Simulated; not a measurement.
# Single-point calculation, with input and output: MnBr2

System: MnBr2 (P-3m1, 3 atoms in the cell).
Method: DFT PBE+U, scalar-relativistic, plane waves, PAW, Ueff = 4.9 eV on Mn d.

The structure derives from an entry of the Crystallography Open Database. It belongs to a series of runs on one base structure; here: flat spin spiral, q = 0 GAMMA. Figures and captions count atoms from 1; the log counts them from 0 in places.

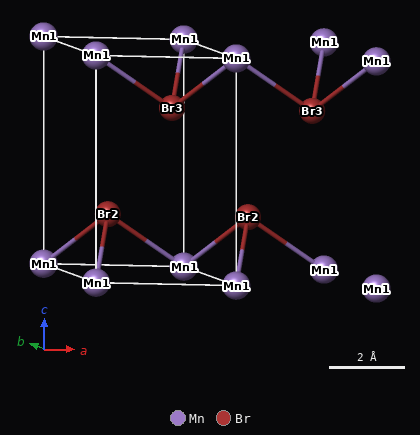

Figure 1. The structure as given in the input (ball-and-stick view of the cell of the calculation, repeated 2 × 1 × 1, seen slightly off an axis; atoms are numbered from 1 in the order of the input). An atom can appear more than once, as a periodic image. Near neighbours in the periodic cell (some may lie outside the picture): Mn has 6 Br at 2.69 Å; Br has 3 Mn at 2.69 Å.

**The input**
```yaml
crystal:
  lattice:
    - [3.8200014273, 0.0, 0.0]
    - [-1.9100007136, 3.3082182785, 0.0]
    - [0.0, 0.0, 6.1900002376]
  atoms:
    - { symbol: Mn, position: [0.0, 0.0, 0.0], spin: 5.04, spin_axis: [1.0, 0.0, 0.0] }
    - { symbol: Br, position: [0.3333333333, 0.6666666667, 0.25] }
    - { symbol: Br, position: [0.6666666667, 0.3333333333, 0.75] }
basis:
  ecutwfc: 420
  ecutrho_ratio: 4
kpoints:
  mp_grid: { grid: [8, 8, 4] }
hamiltonian:
  xc: pbe
  hubbard: { sites: [{ species: Mn, l: d, u_eff: 4.9 }] }
scf:
  occupations: { method: gaussian, width: 0.05 }
  lower_state_search: "off"
output:
  forces: true
  stress: false
  eigenvalues: true
  populations: true
  hubbard: { sites: [{ species: Mn, l: d }] }
magnetization:
  noncollinear: true
  spin_orbit: false
  spin_spiral: { q: [0, 0, 0] }
```

Launched with:
```bash
dft run input.yaml --threads 4 --pin off --max-ram 9216MiB --backend cpu --events-out ev --progress --plain --runs-dir out
```

**Log**
```
Warning: magnetization.spin_spiral: disabling space-group detection — beside a Hubbard shell, its report or a lock it is not worked out which of the operations that keep the spiral keep those too, and one that does not would average them into another order's, and files of the run's orbitals state none, so no spatial operation reduces the k-mesh or symmetrises the density; of a planar spiral with no Hubbard correction or report and no files of its own orbitals, on a mesh that holds points beside their negatives, k and −k, whose spinors are each other's conjugates with the components exchanged, are solved as one point, and the moment along z is held at nought; crystal.symmetry.detect: false solves the whole mesh
Mn: projections on atomic orbitals take those of the free atom [Ne] 3s2 3p6 3d5 4s2, of charge +0.00 (hamiltonian.pseudopotentials.projection_atoms); the dataset's partial waves leave at most 9.0e-7 of an orbital's norm unspanned inside its sphere
Br: projections on atomic orbitals take those of the free atom [Ar 3d10] 4s2 4p5, of charge +0.00 (hamiltonian.pseudopotentials.projection_atoms); the dataset's partial waves leave at most 2.8e-6 of an orbital's norm unspanned inside its sphere
Engine: dft, x86_64-unknown-linux-gnu
Pseudopotentials: kind: paw
Pseudopotential: Mn, paw, valence charge 15, recommended cutoff 420 eV (normal), Mn.paw
Pseudopotential: Br, paw, valence charge 7, recommended cutoff 420 eV (normal), Br.paw
Functional definition: PBE
  parameter kappa = 0.804
  parameter beta = 0.06672455060314922
  exchange = pbe_x(kappa = kappa, mu = beta*pi^2/3)
  correlation = pbe_c(beta = beta)
Crystal: 3 atoms, lattice volume = 78.226 Å³
Basis set: ecut = 420 eV, 1521 PW (Γ), exchange–correlation on 54×54×90 points (8 copies of the dense FFT grid, shifted against one another)
Bands: 38, of which v1, the nominal top of the filled ones, is band 29 counted from 1 (28 counted from 0)
Symmetry: 1 space group operations
k-points: 256
Spin spiral: q = (0, 0, 0) of the reciprocal vectors; moments are told in the frame that turns with it, a site's in that at the site
Non-local potential: Mn, projectors of the file, l = 0: 3, l = 1: 2, l = 2: 3, l = 3: 1
Non-local potential: Br, projectors of the file, l = 0: 2, l = 1: 2, l = 2: 2
PAW form: soft (Blöchl's): semilocal exchange-correlation on the pseudo side does not see the compensation charge
PAW one-centre angular grid: Mn, 590 points (default); XC on 64 Gauss nodes
PAW one-centre angular grid: Br, 110 points (default); XC on 64 Gauss nodes
Initial density: superposition of atomic densities (chi_scale 0.1, normalization cell, long waves kept (reshape's long-wave potential 0.18 eV rms))
Starting moments: Σ|m| = 5.04 μB on 1 of 3 sites
Initial wavefunctions: pseudopotential atomic-orbital guess
Functional: x = pbe(κ = 0.804, μ = 0.2195149727645171), c = pbe(β = 0.06672455060314922)
SCF iter   1: F=—  HF=-9470.519465 eV  |F-HF|=—  |Δ(HF+E_count)|=         —  Δρ=2.29e-1  dr2=6.01e1  dr2_m=3.35e0  ethr=3.10e-3  |M|=3.40e0 ∫|m|=3.40e0 μB  |m|>n=0.0e0 m-floor=0.0e0 τ_xc=2.8e-14 mc-row=0.0e0  β_m=0.30  ⟨swp⟩=9.6  Hψ=46387  notcnv=0
preconditioner: auto → Kerker (q_TF=auto, 2.312 Å⁻¹)  [metal: Δε(μ)=0.008 eV  Ē_g=8.710 eV  σ=0.050 eV  W_gap=0.09  n_scr=22 (ndim 8)  ℏωp=19.2 eV  f_vac=0.023  D(μ)=9.70/eV (n_scr^D=134)]
spin=Noncollinear: Kerker preconditioning applied to the charge; magnetization (m_x, m_y, m_z) channels mix plain (no charge-response kernel on spin).
SCF iter   2: F=—  HF=-9466.818142 eV  |F-HF|=—  |Δ(HF+E_count)|=    3.70e0  Δρ=3.41e-2  dr2=1.46e0  dr2_m=1.61e-1  ethr=3.10e-3  |M|=5.00e0 ∫|m|=5.00e0 μB  |m|>n=0.0e0 m-floor=0.0e0 τ_xc=6.9e-9 mc-row=0.0e0  β_m=1.00  ⟨swp⟩=4.0  Hψ=28565  notcnv=0  defer=475
preconditioner: auto → Resta (q_TF=auto, 2.312 Å⁻¹)  ε∞=5.0  [insulator: Δε(μ)=2.621 eV  Ē_g=9.623 eV  σ=0.050 eV  W_gap=1.00  n_scr=22 (ndim 8)  ℏωp=19.2 eV  f_vac=0.014  D(μ)=0.00/eV (n_scr^D=0)  ε∞_Penn≈5.0]
spin=Noncollinear: Resta preconditioning applied to the charge; magnetization (m_x, m_y, m_z) channels mix plain (no charge-response kernel on spin).
SCF iter   3: F=—  HF=-9466.758565 eV  |F-HF|=—  |Δ(HF+E_count)|=   5.96e-2  Δρ=2.07e-2  dr2=6.88e-1  dr2_m=6.92e-3  ethr=3.10e-3  |M|=5.00e0 ∫|m|=5.00e0 μB  |m|>n=0.0e0 m-floor=0.0e0 τ_xc=9.8e-9 mc-row=0.0e0  β_m=1.00  ⟨swp⟩=2.6  Hψ=17888  notcnv=0  defer=561
SCF iter   4: F=—  HF=-9466.710956 eV  |F-HF|=—  |Δ(HF+E_count)|=   4.76e-2  Δρ=7.99e-3  dr2=6.47e-2  dr2_m=8.63e-3  ethr=2.37e-3  |M|=5.00e0 ∫|m|=5.00e0 μB  |m|>n=0.0e0 m-floor=0.0e0 τ_xc=1.0e-8 mc-row=0.0e0  β_m=0.30  ⟨swp⟩=2.7  Hψ=20748  notcnv=0  defer=760
Mixer restart at iter 4: flushing history
spin-set hold released at iteration 4 (site moments contracting): the magnetisation degrees of freedom join the quasi-Newton model from the next iteration; the mixer history was flushed
SCF iter   5: F=—  HF=-9466.749319 eV  |F-HF|=—  |Δ(HF+E_count)|=   3.84e-2  Δρ=3.96e-3  dr2=2.39e-2  dr2_m=2.63e-3  ethr=2.23e-4  |M|=5.00e0 ∫|m|=5.00e0 μB  |m|>n=0.0e0 m-floor=0.0e0 τ_xc=1.1e-8 mc-row=0.0e0  β_m=0.55  ⟨swp⟩=3.0  Hψ=16189  notcnv=0  defer=760
SCF iter   6: F=—  HF=-9466.805413 eV  |F-HF|=—  |Δ(HF+E_count)|=   5.61e-2  Δρ=1.59e-3  dr2=4.16e-3  dr2_m=3.96e-4  ethr=8.25e-5  |M|=5.00e0 ∫|m|=5.00e0 μB  |m|>n=0.0e0 m-floor=0.0e0 τ_xc=2.5e-8 mc-row=0.0e0  β_m=0.59  ⟨swp⟩=4.0  Hψ=21364  notcnv=0  defer=714
SCF iter   7: F=—  HF=-9466.808713 eV  |F-HF|=—  |Δ(HF+E_count)|=   3.30e-3  Δρ=6.95e-4  dr2=7.05e-4  dr2_m=1.69e-5  ethr=1.43e-5  |M|=5.00e0 ∫|m|=5.00e0 μB  |m|>n=0.0e0 m-floor=0.0e0 τ_xc=2.3e-8 mc-row=0.0e0  β_m=0.80  ⟨swp⟩=3.0  Hψ=17837  notcnv=0  defer=714
SCF iter   8: F=—  HF=-9466.809549 eV  |F-HF|=—  |Δ(HF+E_count)|=   8.36e-4  Δρ=1.71e-4  dr2=3.98e-5  dr2_m=2.30e-7  ethr=2.43e-6  |M|=5.00e0 ∫|m|=5.00e0 μB  |m|>n=0.0e0 m-floor=0.0e0 τ_xc=3.1e-8 mc-row=0.0e0  β_m=0.90  ⟨swp⟩=2.0  Hψ=13543  notcnv=0  defer=714
SCF iter   9: F=—  HF=-9466.809625 eV  |F-HF|=—  |Δ(HF+E_count)|=   7.66e-5  Δρ=3.00e-5  dr2=7.34e-7  dr2_m=1.61e-7  ethr=1.37e-7  |M|=5.00e0 ∫|m|=5.00e0 μB  |m|>n=0.0e0 m-floor=0.0e0 τ_xc=3.5e-8 mc-row=0.0e0  β_m=0.95  ⟨swp⟩=2.0  Hψ=14541  notcnv=0  defer=714
SCF iter  10: F=—  HF=-9466.809628 eV  |F-HF|=—  |Δ(HF+E_count)|=   2.70e-6  Δρ=1.63e-5  dr2=1.94e-7  dr2_m=6.19e-9  ethr=3.45e-10  |M|=5.00e0 ∫|m|=5.00e0 μB  |m|>n=0.0e0 m-floor=0.0e0 τ_xc=2.5e-8 mc-row=0.0e0  β_m=0.97  ⟨swp⟩=13.7  Hψ=57861  notcnv=0
SCF iter  11: F=-9466.809628 eV  HF=-9466.809628 eV  |F-HF|=2.00e-8  |Δ(HF+E_count)|=   3.38e-7  Δρ=3.43e-6  dr2=1.25e-8  dr2_m=6.03e-10  ethr=3.45e-10  |M|=5.00e0 ∫|m|=5.00e0 μB  |m|>n=0.0e0 m-floor=0.0e0 τ_xc=9.0e-9 mc-row=0.0e0  ⟨swp⟩=6.1  Hψ=38879  notcnv=0
SCF 1 converged in 11 iterations: F = -9466.809628 eV  dr2 = 1.25e-8
  greatest PAW one-centre occupation: 1.001 electrons in one spin orbital (limit 2), on the Mn atom at site 0 (counted from 0), in its partial waves of l = 1
```

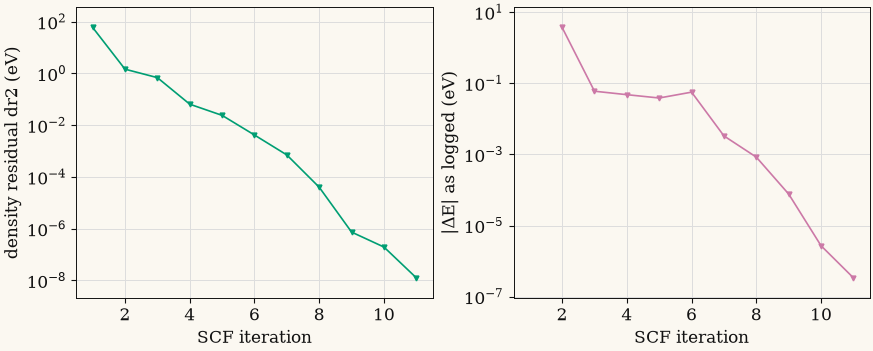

Figure 2. Convergence of the self-consistent field: density residual dr2 and size of the energy change against the SCF iteration. The residual falls at every step.

```
SCF converged after 11 iterations
Magnetization: |M| = 5.0000 μB,  M = (+5.0000, -0.0000, +0.0000) μB
Absolute magnetization: 5.0009 μB (∫|m|, with the PAW one-centre terms)
  site 0: m = (+4.5777, -0.0000, +0.0000) μB, |m| = 4.5777 μB  (R = 1.11 Å)
  site 1: m = (+0.0478, +0.0000, +0.0000) μB, |m| = 0.0478 μB  (R = 1.11 Å)
  site 2: m = (+0.0478, +0.0000, +0.0000) μB, |m| = 0.0478 μB  (R = 1.11 Å)
Free energy (F): -9466.809628 eV
Harris-Foulkes:  -9466.809628 eV  (|F-HF|=2.00e-8)
Internal energy: -9466.809628 eV  (E = F + TS)
E sigma→0 (E₀):  -9466.809628 eV
Fermi energy:    6.353772 eV
--- Per-component energies (eV) ---
  E_band       = -411.777768
  E_kinetic    = 563.867896
  E_local      = -3568.187694  (includes V_loc(G=0)·N_el)
  E_nonlocal   = 395.056031
  E_hartree    = 1445.052409
  E_xc         = -639.097703
  E_vxc        = -347.804010  (∫ρ·V_xc dr)
  E_hubbard    = 0.551536  (on-site DFT+U / exact-exchange correction)
  E_vhub       = -11.701305  (the Hubbard potential's part of the band-sum identity)
  E_paw        = -5801.043945  (= ΣΔE_a)
  E_vpaw       = -333.110806  (= ΣTr[D̂ρ^β])
  E_aug_tail   = -0.000010  (compensation charges beyond the density's cutoff)
  E_ewald      = -1863.008148
  E_smearing   = -0.000000  (= −TS)
  E_closure    = 0.000000  (closes the sum)
  Σ components = -9466.809628   (vs F -9466.809628, Δ=0.00e0)
--- Forces (eV/Å), atoms counted from 1 ---
  atom   1  Mn    -0.00000002     0.00000000    -0.00000003
  atom   2  Br     0.00000001    -0.00000001     0.04241681
  atom   3  Br    -0.00000001    -0.00000000    -0.04241680
  max |Σ_I F_I| component: 2.58e-8 eV/Å
--- Band table (eV; the first three rows and the last of 256) ---
  k-point 0: bands = ["-76.5763", "-71.5454", "-45.3167", "-45.3167", "-45.3122", "-40.3796", "-40.3796", "-40.3713", "-9.8698", "-9.7765", "-9.1559", "-9.0980", "-0.8621", "-0.6551", "-0.6551", "-0.0632", "-0.0632", "0.6231", "1.1971", "3.2492", "3.2492", "3.9205", "3.9205", "3.9969", "3.9969", "4.0650", "4.1329", "4.5099", "4.5099", "8.0466", "8.7144", "8.9075", "8.9075", "9.0914", "9.3510", "9.3510", "9.8883", "10.3729"]
  k-point 1: bands = ["-76.5763", "-71.5454", "-45.3167", "-45.3167", "-45.3122", "-40.3796", "-40.3796", "-40.3713", "-9.7958", "-9.7028", "-9.2513", "-9.1912", "-0.7453", "-0.6527", "-0.6527", "-0.0639", "-0.0639", "0.9639", "1.3963", "3.2937", "3.2937", "3.3905", "3.4614", "3.8516", "3.8516", "3.9379", "3.9379", "4.5913", "4.5913", "8.7347", "8.8655", "8.9052", "8.9052", "9.3972", "9.3972", "9.6353", "9.9431", "10.5020"]
  k-point 2: bands = ["-76.5763", "-71.5454", "-45.3167", "-45.3167", "-45.3122", "-40.3796", "-40.3796", "-40.3713", "-9.6812", "-9.5848", "-9.3871", "-9.3285", "-0.6503", "-0.6503", "-0.6295", "-0.0646", "-0.0646", "1.5555", "1.8505", "2.5452", "2.6067", "3.3476", "3.3476", "3.7951", "3.7951", "3.8695", "3.8695", "4.6604", "4.6604", "8.8732", "8.9016", "8.9016", "9.4462", "9.4462", "9.5002", "9.8975", "10.4299", "10.5808"]
  k-point 255: bands = ["-76.5762", "-71.5454", "-45.3180", "-45.3171", "-45.3121", "-40.3815", "-40.3802", "-40.3710", "-9.5860", "-9.4982", "-9.1980", "-9.0842", "-0.6668", "-0.5697", "-0.4592", "-0.1620", "-0.0988", "1.1633", "1.2512", "2.2681", "2.7191", "2.7417", "3.0343", "3.0597", "3.5198", "3.5635", "3.6910", "4.0909", "4.3611", "8.9260", "8.9610", "9.1866", "9.2801", "9.3780", "9.7092", "10.7188", "11.4717", "11.7891"]
--- Löwdin populations: 3 sites ---
  site symbol       q [e]
     0     Mn     13.8378
     1     Br      7.4959
     2     Br      7.4959
  spilling = 0.005876 (of n_electrons = 29.000000)
--- Occupation matrices: 1 shell (run DFT+U table (all-electron-ortho-atomic); ε = 7.38e-4) ---
  Mn0 d_3D: site group D3d (-3m); on the run's cell C1 (1)
  Mn0 d_3D spinor Tr n = 5.2263  λ = 0.017 0.018 0.018 0.091 0.091 0.998 0.998 0.999 0.999 0.999  [3× z2 0.33 (T2g 1.00) Eg(0.67)/A(1.00) | 2× xz 0.32 (Eg 1.00) Eg(1.00)/A(1.00) | 2× xz 0.34 (Eg 1.00) Eg(1.00)/A(1.00) | 3× z2 0.33 (T2g 1.00) Eg(0.67)/A(1.00)]
  Tr n, λ and their labels are of the post-hoc stabiliser average; stabiliser: 2 of 2 elements of G0×{1,Θ} up to a turn of all spins (closed), max defect 2.7e-8 at τ = 1.6e-4
```

**File populations.tsv**
```
# site	symbol	l	j	q
# orbitals = lowdin
# n_electrons = 29.000000
# spilling = 0.005876
# projection_atom_Mn: [Ne] 3s2 3p6 3d5 4s2
# projection_atom_Br: [Ar 3d10] 4s2 4p5
0	Mn	0_3S	-	1.999821
0	Mn	0_4S	-	0.594209
0	Mn	1_3P	-	5.999605
0	Mn	2_3D	-	5.244207
1	Br	0_4S	-	1.933544
1	Br	1_4P	-	5.562332
2	Br	0_4S	-	1.933544
2	Br	1_4P	-	5.562332
```

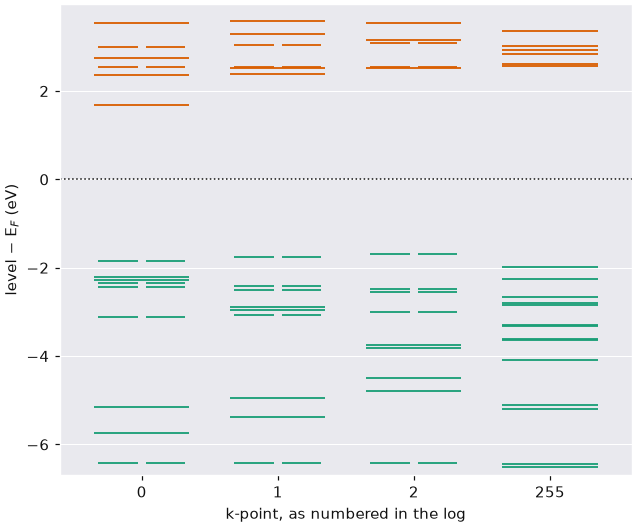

Figure 3. Kohn–Sham levels near the Fermi level (dotted) at the few k-points that the log prints; levels within 0.02 eV of each other stand side by side. Among these points the highest filled and lowest empty levels are 3.39 eV apart, which is the gap on the mesh.

**Key numbers**

- outcome: converged
- space group (tolerance 0.01 Å): P-3m1 (164)
- electrons treated: 29
- free energy: −9466.8096 eV
- Fermi energy: 6.354 eV
- gap on the k-point mesh: 3.39 eV
- net moment of the cell: 5.00 μB
- integrated absolute moment: 5.00 μB
- largest force (length of the vector): 0.042 eV/Å
- hardware: 4 threads of AMD EPYC (Zen 5), 32 GiB of memory available, shared host
- wall time: 25 s (CPU time 99 s)
- peak memory: 2 GiB
